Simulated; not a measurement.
# Phonon branches of PtGe

PtGe (space group Pnma, No. 62), with a = 5.811 Å, b = 3.768 Å and c = 6.163 Å. The phonons were computed with PBE from force constants that density-functional perturbation theory gave on 2 × 4 × 2 wavevectors (a plane-wave cutoff of 420 eV and 6 × 8 × 6 k-points), at the computed lattice constants. The density of states beside it is slightly smoothed. Dots mark the points of the path between which the lines are smooth curves.

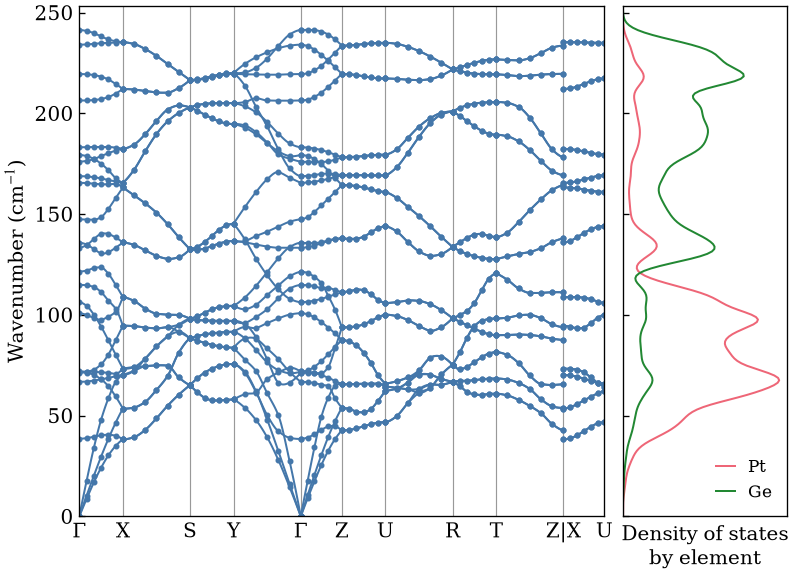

## Read from the plot

1. How many atoms does the primitive cell hold, judging by the number of branches?
2. What is the highest frequency on the path, in cm⁻¹ and in THz?

## Answers

1. Eight: there are 24 branches, three for each atom.
2. 241 cm⁻¹, which is 7.24 THz.

In the lowest 30 % of the frequency range Pt has 84 % of the density of states, in the highest quarter Ge has 86 %.

The run (DFPT phonons and electron-phonon coupling, PBE, GePt, 8 atoms, k-mesh 6×8×6, cutoff 420 eV, q-mesh 2×4×2, dense mesh 12×16×8) took 3.3 min on 1 × NVIDIA GB200 (shared by up to 2 runs) with 16 threads of Arm Neoverse V2, shared host.
